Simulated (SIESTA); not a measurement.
**Energy of KNaBi₂O₆ along an even scaling of the cell**

System: KNaBi₂O₆ (Cmmm, 10 atoms in the cell).
Method: Kohn-Sham DFT of a periodic cell, LDA, PseudoDojo 0.4 standard, converted to PSML, no spin polarisation (SIESTA 5.4.2).

The 7 runs differ only in the geometry, by an even scaling of the cell at fixed fractional positions. The structure derives from a Materials Project entry.

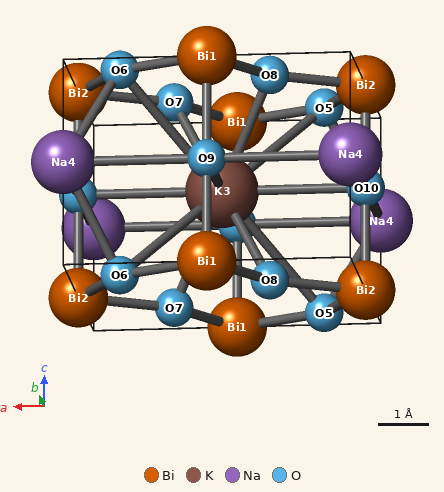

Figure 1. The structure of run 4 (ball-and-stick view of the cell of the calculation, seen at an oblique angle; atoms are numbered from 1 in the order of the input). An atom can appear more than once, as a periodic image.

**Input of run 4**
```
SystemName                      KNaBi2O6
SystemLabel                     KNaBi2O6
NumberOfSpecies                 4
NumberOfAtoms                   10
%block ChemicalSpeciesLabel
  1  83 Bi
  2  19 K
  3  11 Na
  4   8 O
%endblock ChemicalSpeciesLabel

LatticeConstant                 1.0 Ang
%block LatticeVectors
     4.1409619100    -4.1772563700     0.0000000000
     4.1409619100     4.1772563700     0.0000000000
     0.0000000000     0.0000000000     4.2888821200
%endblock LatticeVectors
AtomicCoordinatesFormat         Fractional
%block AtomicCoordinatesAndAtomicSpecies
     0.5000000000     0.0000000000     0.0000000000  1  Bi
     0.0000000000     0.5000000000     0.0000000000  1  Bi
     0.5000000000     0.5000000000     0.5000000000  2  K
     0.0000000000     0.0000000000     0.5000000000  3  Na
     0.1783531800     0.1783531800     0.0000000000  4  O
     0.8216468200     0.8216468200     0.0000000000  4  O
     0.6863339700     0.3136660300     0.0000000000  4  O
     0.3136660300     0.6863339700     0.0000000000  4  O
     0.5000000000     0.0000000000     0.5000000000  4  O
     0.0000000000     0.5000000000     0.5000000000  4  O
%endblock AtomicCoordinatesAndAtomicSpecies

%block kgrid.MonkhorstPack
    4   0   0  0.0
    0   4   0  0.0
    0   0   4  0.0
%endblock kgrid.MonkhorstPack
XC.Functional                   LDA
XC.Authors                      PW92
PAO.BasisSize                   DZP
PAO.EnergyShift                 0.003 Ry
Mesh.Cutoff                     800 Ry
OccupationFunction              FD
ElectronicTemperature           0.05 eV
MaxSCFIterations                120
SCF.MustConverge                false
SCF.Mixer.Method                Pulay
SCF.Mixer.Weight                0.25
SCF.Mixer.History               8
SCF.DM.Tolerance                5.0e-05
SCF.H.Tolerance                 1.0e-03 eV
WriteForces                     true
Charge.Mulliken                 end
%block PAO.Basis
  Bi 4
  n=6 0 2
    5.772 0.000
  n=6 1 2
    8.049 0.000
  n=5 2 2
    3.889 0.000
  n=6 2 1
    8.049
  K 5
  n=3 0 2
    3.905 0.000
  n=4 0 2
    9.500 0.000
  n=3 1 2
    4.631 0.000
  n=4 1 1
    9.500
  n=3 2 1
    7.000
  Na 4
  n=2 0 2
    2.937 0.000
  n=3 0 2
    9.500 0.000
  n=2 1 2
    3.448 0.000
  n=3 1 1
    9.500
%endblock PAO.Basis
```

Command:
```bash
siesta KNaBi2O6.fdf > KNaBi2O6.out 2>&1
```

Lattice vectors (Å) and fractional positions of run 4:
```
   4.140962   -4.177256    0.000000
   4.140962    4.177256    0.000000
   0.000000    0.000000    4.288882
Bi  0.500000  0.000000  0.000000
Bi  0.000000  0.500000  0.000000
K   0.500000  0.500000  0.500000
Na  0.000000  0.000000  0.500000
O   0.178353  0.178353  0.000000
O   0.821647  0.821647  0.000000
O   0.686334  0.313666  0.000000
O   0.313666  0.686334  0.000000
O   0.500000  0.000000  0.500000
O   0.000000  0.500000  0.500000
```

Run 6 differs from it as follows:
```diff
-     4.1409619100    -4.1772563700     0.0000000000
-     4.1409619100     4.1772563700     0.0000000000
-     0.0000000000     0.0000000000     4.2888821200
+     4.1954545000    -4.2322265734     0.0000000000
+     4.1954545000     4.2322265734     0.0000000000
+     0.0000000000     0.0000000000     4.3453212518
```

**Results, with one run withheld**

| run | volume per atom (Å³) | free energy per atom, from the lowest run given (meV) | pressure (GPa) |
| --- | --- | --- | --- |
| 1 | 13.947 | 2.52 | 2.59 |
| 2 | 14.244 | 0.00 | 0.19 |
| 3 | 14.541 | 1.68 | −1.94 |
| 4 | 14.838 | 7.05 | −3.82 |
| 5 | 15.134 | 15.69 | −5.47 |
| 6 | 15.431 | ? | ? |
| 7 | 15.728 | 41.29 | −8.22 |

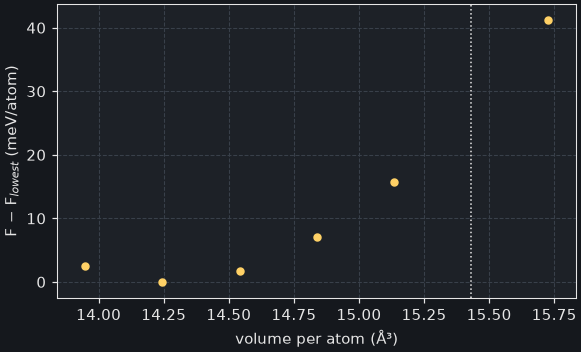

Figure 2. Free energy per atom of the runs given; the dotted line marks run 6.

Fit the runs given and predict run 6.

A cubic polynomial in V^(−2/3) (the Birch–Murnaghan form), fitted to the 6 runs given, misses them by at most 0.01 meV per atom. With x = V^(−2/3) − 0.16650 Å⁻², it reads F = 4.4876 − 2565.7 x + 3.6163e+05 x² + 1.102e+06 x³ (meV per atom). At run 6 it gives 27.21 meV per atom, and the run itself gives 27.22. The slope of the fit gives a pressure −dF/dV of −6.94 GPa there, and the run prints −6.94 GPa. The fit has its minimum at 14.268 Å³ per atom, where V d²F/dV² gives 108 GPa. Cell shape and fractional positions are held, so this is the stiffness under even scaling; the relaxed bulk modulus wasn't computed.

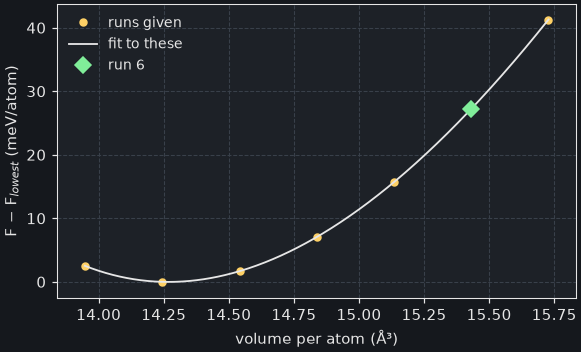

Figure 3. The fit and the withheld run.

**Some lines of the output (run 6)**
```
[...]
outcell: Cell volume (Ang**3)        :    154.3120
stepf: Fermi-Dirac step function
siesta: Etot    =     -9189.332849
siesta: FreeEng =     -9189.335288
        iscf     Eharris(eV)        E_KS(eV)     FreeEng(eV)     dDmax    Ef(eV) dHmax(eV)
siesta: E_KS(eV) =            -9202.8995
siesta: E_KS - E_eggbox =     -9202.8995
siesta: Etot    =     -9202.899495
siesta: FreeEng =     -9202.927115
siesta:         Fermi =      -7.539355
siesta: Cell volume =        154.312039 Ang**3
    Orbital volume contribution        =           7.764200 eV
```

Notes: Points of doubt noted for this run: mulliken charges of long orbitals. Spin–orbit coupling is left out, which matters for Bi. With a small basis of atomic orbitals these values can differ much from converged plane-wave results.

Timing: 7 timed runs behind this (LDA single point; inputs of 10 atoms) took 2.3 to 2.6 min of wall time each (median 2.4 min), on one thread of Intel Xeon 6975P-C (Granite Rapids). The hosts were shared, so the times are rough.
